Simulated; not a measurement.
Single-point calculation of GdO

- system: GdO (2 atoms in the cell)
- method: DFT, PBE, all-electron PAW with datasets made for the crystal, scalar-relativistic, spin-polarised

The structure derives from an entry of the Crystallography Open Database. It belongs to a series of runs on one base structure; here: anisotropy by the force theorem, datasets made for the crystal. Figures and captions count atoms from 1; the log counts them from 0 in places.

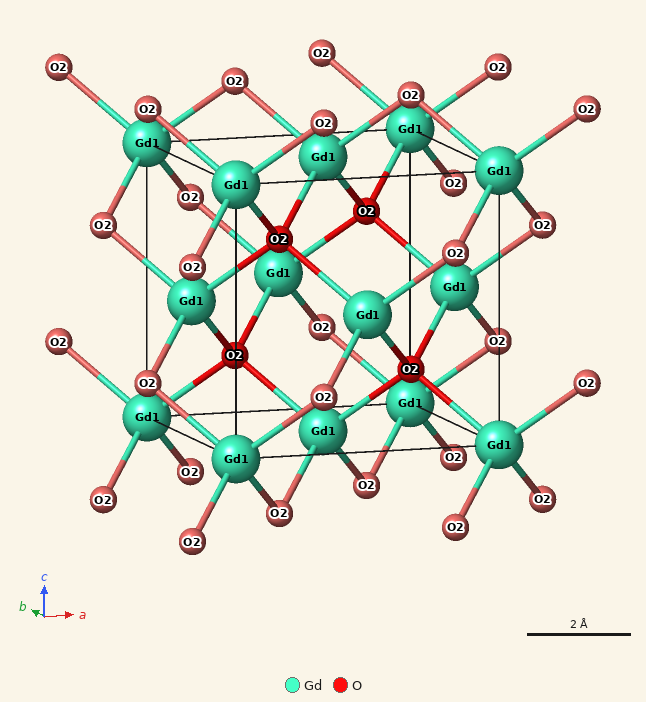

Fig. 1: The structure (ball-and-stick view of the cell 4 times as large as that of the calculation, set on its symmetry axes, seen slightly off an axis; neighbours outside the cell are drawn fainter; atoms are numbered from 1 in the order of the input). Near neighbours in the crystal (not all of them lie inside the picture): Gd has 4 O at 2.34 Å; O has 4 Gd at 2.34 Å.

The input
```yaml
crystal:
  lattice:
    - [0.0, 2.7, 2.7]
    - [2.7, 0.0, 2.7]
    - [2.7, 2.7, 0.0]
  atoms:
    - { symbol: Gd, position: [0.0, 0.0, 0.0], spin: 6.8 }
    - { symbol: O, position: [0.25, 0.25, 0.25] }
magnetization:
  spin_polarized: true
kpoints:
  mp_grid: { grid: [11, 11, 11] }
scf:
  occupations: { method: fermi_dirac, width: 0.05 }
hamiltonian:
  xc: pbe
  pseudopotentials: { kind: all_electron, datasets: crystal }
output:
  eigenvalues: false
  eigenstates:
    nscf_kmesh: { grid: [17, 17, 17] }
    top_band: c34
    magnetocrystalline_anisotropy:
      directions:
        - [0.0, 1.0, 0.0]
        - [0.57735027, 0.57735027, -0.57735027]
        - [0.70710678, 0.0, -0.70710678]
```

Run as:
```bash
dft run input.yaml --threads 2 --pin off --max-ram 4096MiB --backend cpu --events-out ev --progress --plain --runs-dir out
```

Log
```
settings of this run that can trade accuracy for cost: output.eigenvalues: false. Do not mix this run's numbers with those of runs without the same settings; the input reference describes each key
hamiltonian.pseudopotentials.datasets: crystal makes datasets for this crystal and solves the spheres of its atoms anew in each pass: cutoff 380.0 eV, the density's 1520.0 eV; recipe c022fff5456d.33, for an error of 0.50 meV an atom under PBE, 1.0 meV for the cell; an energy difference from a run of another recipe may be off by several times the error for the cell, under r2SCAN by more, where some 0.1 meV an atom stays at smaller errors; in a run that uses the all-electron wave functions in the spheres, carries its plane waves along with the cell (elastic.basis: deformed) or is on a recipe of such a run or, without exact exchange, of a hybrid, they include no finite-basis correction of the energy (for plane waves above the cutoff): energies differ from those of runs with it by up to 1.1 meV an atom at a dataset_error of 0.2 meV (4 under r2SCAN), and by more at a larger error or with an open f shell (one dataset_recipe, of a run without it, keeps both alike, but for a hybrid, which always has it); O in spheres of 1.032 Å, 6 of its electrons in bands; Gd in spheres of 1.296 Å, 18 of its electrons in bands
band count auto-derived: 22 (N_el = 24.0; filled up to band 12; 20 by the electrons, moments and atoms)
Engine: dft, aarch64-unknown-linux-gnu
Pseudopotentials: kind: all_electron
Pseudopotential: Gd, paw, valence charge 18, recommended cutoff 380 eV (normal), crystal/all_electron/pbe/scalar/gaussian/Gd, Koelling and Harmon's equation, gaussian nucleus
Pseudopotential: O, paw, valence charge 6, recommended cutoff 380 eV (normal), crystal/all_electron/pbe/scalar/gaussian/O, Koelling and Harmon's equation, gaussian nucleus
Functional definition: PBE
  parameter kappa = 0.804
  parameter beta = 0.06672455060314922
  exchange = pbe_x(kappa = kappa, mu = beta*pi^2/3)
  correlation = pbe_c(beta = beta)
a search for the magnetic state begins, with frozen cores and fixed partial waves. It gives no result and prints no iterations
the search for the magnetic state of this step took 13 SCF iterations with frozen cores. It stayed in its first state, in which the spheres begin
Crystal: 2 atoms, lattice volume = 39.366 Å³
Basis set: ecut = 380 eV, 645 PW (Γ), exchange–correlation on 50×50×50 points (8 copies of the dense FFT grid, shifted against one another)
Bands: 22, of which v1, the nominal top of the filled ones, is band 12 counted from 1 (11 counted from 0)
Symmetry: 24 space group operations
Space group: F-43m (ITA 216), of the structure as read, at distance tolerance 3.4e-5 Å
Magnetic group: BNS 216.74 (UNI 1576), of the structure as read, at distance tolerance 3.4e-5 Å
k-points: 56 of 1331 (time reversal used)
Non-local potential: Gd, projectors of the file, l = 0: 2, l = 1: 2, l = 2: 1, l = 3: 2
Non-local potential: O, projectors of the file, l = 0: 1, l = 1: 2
PAW form: soft (Blöchl's): semilocal exchange-correlation on the pseudo side does not see the compensation charge
PAW one-centre angular grid: Gd, 590 points (default); XC on its mesh's 1817 points in the sphere
PAW one-centre angular grid: O, 110 points (default); XC on its mesh's 1955 points in the sphere
Initial density: read from a saved state, or passed on in memory by an earlier SCF of this step, an earlier step, the calling program or the single point that the run made first
Starting moments: Σ|m| = 6.8 μB on 1 of 2 sites; this step starts from the density that it was given
Initial wavefunctions: pseudopotential atomic-orbital guess
Functional: x = pbe(κ = 0.804, μ = 0.2195149727645171), c = pbe(β = 0.06672455060314922)
iter 1 solved again at ethr=7.12e-5 eV; its pass at ethr=1.00e-1 eV (dr2=1.71e-2 eV) is discarded
SCF iter   1: F=—  HF=-308744.554574 eV  |F-HF|=—  |Δ(HF+E_count)|=         —  Δρ=7.00e-3 (↑3.64e-3 ↓7.00e-3)  dr2=1.60e-2  dr2_m=7.69e-3  M=7.451 μB ∫|m|=7.499 μB  β_m=0.30  ethr=7.12e-5  ⟨swp⟩=4.5  Hψ=15500  notcnv=0
preconditioner: auto → Kerker (q_TF=auto, 2.512 Å⁻¹)  [metal: Δε(μ)=0.007 eV  Ē_g=13.989 eV  σ=0.050 eV  W_gap=0.04  n_scr=14 (ndim 8)  ℏωp=27.8 eV  f_vac=0.015  D(μ)=2.58/eV (n_scr^D=26)]
spin=Collinear: Kerker preconditioning applied to the charge; magnetization (m = ρ↑ − ρ↓) channel mixes plain (no charge-response kernel on spin).
SCF iter   2: F=—  HF=-308744.549240 eV  |F-HF|=—  |Δ(HF+E_count)|=   5.33e-3  Δρ=3.05e-3 (↑3.05e-3 ↓2.65e-3)  dr2=7.89e-3  dr2_m=2.28e-4  M=7.563 μB ∫|m|=7.593 μB  β_m=0.36  ethr=6.65e-5  ⟨swp⟩=3.0  Hψ=4913  notcnv=0  defer=1
iter 3 solved again at ethr=2.55e-6 eV; its pass at ethr=3.29e-5 eV (dr2=6.13e-4 eV) is discarded
SCF iter   3: F=—  HF=-308744.546957 eV  |F-HF|=—  |Δ(HF+E_count)|=   2.28e-3  Δρ=1.68e-3 (↑1.68e-3 ↓1.12e-3)  dr2=6.10e-4  dr2_m=3.52e-4  M=7.527 μB ∫|m|=7.562 μB  β_m=0.56  ethr=2.55e-6  ⟨swp⟩=2.0  Hψ=8266  notcnv=0
SCF iter   4: F=—  HF=-308744.546763 eV  |F-HF|=—  |Δ(HF+E_count)|=   1.94e-4  Δρ=5.71e-4 (↑3.44e-4 ↓5.71e-4)  dr2=2.31e-4  dr2_m=7.57e-6  M=7.543 μB ∫|m|=7.574 μB  β_m=0.69  ethr=2.54e-6  ⟨swp⟩=3.0  Hψ=4879  notcnv=0
SCF iter   5: F=—  HF=-308744.546791 eV  |F-HF|=—  |Δ(HF+E_count)|=   2.88e-5  Δρ=1.15e-4 (↑7.35e-5 ↓1.15e-4)  dr2=2.51e-6  dr2_m=2.47e-6  M=7.537 μB ∫|m|=7.569 μB  β_m=0.66  ethr=9.62e-7  ⟨swp⟩=2.6  Hψ=5677  notcnv=0
SCF iter   6: F=—  HF=-308744.546789 eV  |F-HF|=—  |Δ(HF+E_count)|=   2.79e-6  Δρ=2.17e-4 (↑1.25e-4 ↓2.17e-4)  dr2=2.58e-5  dr2_m=5.09e-6  M=7.535 μB ∫|m|=7.567 μB  β_m=0.66  ethr=1.05e-8  ⟨swp⟩=3.4  Hψ=5591  notcnv=0
SCF iter   7: F=—  HF=-308744.546789 eV  |F-HF|=—  |Δ(HF+E_count)|=   4.74e-7  Δρ=1.63e-4 (↑6.11e-5 ↓1.63e-4)  dr2=1.24e-5  dr2_m=2.95e-6  M=7.534 μB ∫|m|=7.567 μB  β_m=0.78  ethr=1.05e-8  ⟨swp⟩=3.0  Hψ=4714  notcnv=0
SCF iter   8: F=—  HF=-308744.546787 eV  |F-HF|=—  |Δ(HF+E_count)|=   1.65e-6  Δρ=3.42e-5 (↑2.07e-5 ↓3.42e-5)  dr2=7.53e-7  dr2_m=1.46e-7  M=7.535 μB ∫|m|=7.567 μB  β_m=0.89  ethr=1.05e-8  ⟨swp⟩=3.0  Hψ=5013  notcnv=0
SCF iter   9: F=-308744.546787 eV  HF=-308744.546787 eV  |F-HF|=9.37e-9  |Δ(HF+E_count)|=   9.92e-8  Δρ=4.46e-6 (↑4.25e-6 ↓4.46e-6)  dr2=2.74e-8  dr2_m=1.12e-9  M=7.535 μB ∫|m|=7.568 μB  ethr=3.14e-9  ⟨swp⟩=2.1  Hψ=4054  notcnv=0
SCF 1 converged in 9 iterations: F = -308744.546787 eV  dr2 = 2.74e-8
  greatest PAW one-centre occupation: 0.991 electrons in one spin orbital (limit 2), on the Gd atom at site 0 (counted from 0), in its partial waves of l = 0
NSCF: frozen V_eff on 165 k-points
Magnetocrystalline anisotropy: 0 of 165 k-points coupled
Magnetocrystalline anisotropy: 64 of 165 k-points coupled
Magnetocrystalline anisotropy: 128 of 165 k-points coupled
Magnetocrystalline anisotropy: 165 of 165 k-points coupled
SCF converged after 9 iterations
Magnetization: 7.5353 μB (15.7677 up, 8.2323 down)
Absolute magnetization: 7.5676 μB (∫|ρ↑−ρ↓|)
Spin contamination: 0.0237 ħ² per cell (⟨S²⟩ above its minimum at these occupations)
Per-site moments (μB) at R_I (Å): [(6.822893220828117, 0.9645357934649187), (-0.0061058786235020455, 0.9645357934649187)]
Free energy (F): -308744.546787 eV
Harris-Foulkes:  -308744.546787 eV  (|F-HF|=9.37e-9)
Internal energy: -308744.528524 eV  (E = F + TS)
E sigma→0 (E₀):  -308744.537656 eV
Entropy (-TS):   -0.018264 eV (-9.132 meV/atom)
Past the cutoff: waves up to 1.5 times it would add -0.000280 eV an atom, which no energy here includes
By the cutoff:   a pressure is off by up to 0.018 GPa (6 times that energy over an atom's volume, and 0.004 GPa: a bound that held against runs at twice the plane waves)
Past the cutoffs: a stress includes 0.0030 GPa for waves and charges beyond them
In the spheres:  the bands' charges fall short by 9.7e-7 e at most (sound up to 1e-3)
Fermi energy:    14.178053 eV
--- Per-component energies (eV) ---
  E_band       = 18.249500
  E_kinetic    = 391.676004
  E_local      = -2155.839965  (includes V_loc(G=0)·N_el)
  E_nonlocal   = 195.292963
  E_hartree    = 1017.140076
  E_xc         = -176.938821
  E_vxc        = -229.080390  (∫ρ·V_xc dr)
  E_paw        = -311291.868903  (= ΣΔE_a)
  E_vpaw       = -5925.717777  (= ΣTr[D̂ρ^β])
  E_ewald      = -2431.631488
  E_smearing   = -0.018264  (= −TS)
  E_closure    = 5707.641609  (closes the sum)
  Σ components = -308744.546787   (vs F -308744.546787, Δ=0.00e0)
  The terms above E_closure are by the made datasets' own strengths, without shells solved beside the bands.
--- Band table (eV; the first three rows and the last of 112) ---
  k-point 0 ↑: bands = ["-31.2884", "-8.6002", "-8.6002", "-8.6002", "-5.2967", "8.2531", "8.2531", "8.2531", "9.4328", "9.5063", "9.5063", "9.5063", "9.6322", "9.6322", "9.6322", "12.0206", "16.7517", "16.7517", "18.6862", "18.6862"]
  k-point 1 ↑: bands = ["-31.2854", "-8.6918", "-8.6064", "-8.6064", "-5.2128", "8.2007", "8.2804", "8.2804", "9.4495", "9.4911", "9.4911", "9.5065", "9.6037", "9.6585", "9.6585", "12.3349", "16.5967", "16.5967", "18.4938", "18.8699"]
  k-point 2 ↑: bands = ["-31.2772", "-8.9159", "-8.6232", "-8.6232", "-5.0130", "8.1428", "8.3518", "8.3518", "9.4686", "9.4686", "9.4893", "9.5072", "9.5493", "9.7064", "9.7064", "13.0871", "16.3521", "16.3521", "18.0559", "19.1643"]
  k-point 55 ↓: bands = ["-28.1090", "-7.8733", "-6.6542", "-6.5046", "-3.5307", "8.7662", "9.0354", "9.6473", "14.4633", "14.5099", "14.5769", "14.5997", "14.6723", "14.7810", "14.8624", "15.1584", "15.9088", "18.5027", "19.9309", "21.0621"]
settings of this run that can trade accuracy for cost: output.eigenvalues: false. Do not mix this run's numbers with those of runs without the same settings; the input reference describes each key
```

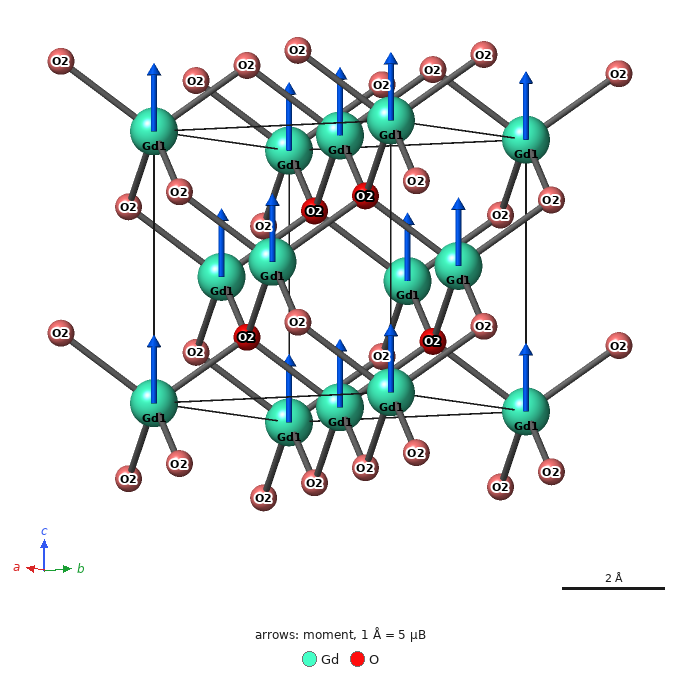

Fig. 2: Magnetic moments of the sites as blue arrows (ball-and-stick view of the cell 4 times as large as that of the calculation, set on its symmetry axes, seen at an oblique angle; neighbours outside the cell are drawn fainter; atoms are numbered from 1 in the order of the input); small moments hardly show. The run is collinear, so the axis drawn is arbitrary. Site moments: Gd1 (6.82 μB). They are counted near the atoms and needn't add up to the moment of the cell.

Key numbers

```tsv
quantity	value
outcome	converged
space group (tolerance 0.01 Å)	F-43m (216)
electrons in bands (core shells apart)	24
free energy	−308744.5468 eV
Fermi energy	14.178 eV
net moment of the cell	7.54 μB
integrated absolute moment	7.57 μB
hardware	2 threads of Arm Neoverse V2, 24 GiB of memory available, shared host
wall time	1.9 min (CPU time 3.6 min)
peak memory	1.5 GiB
```
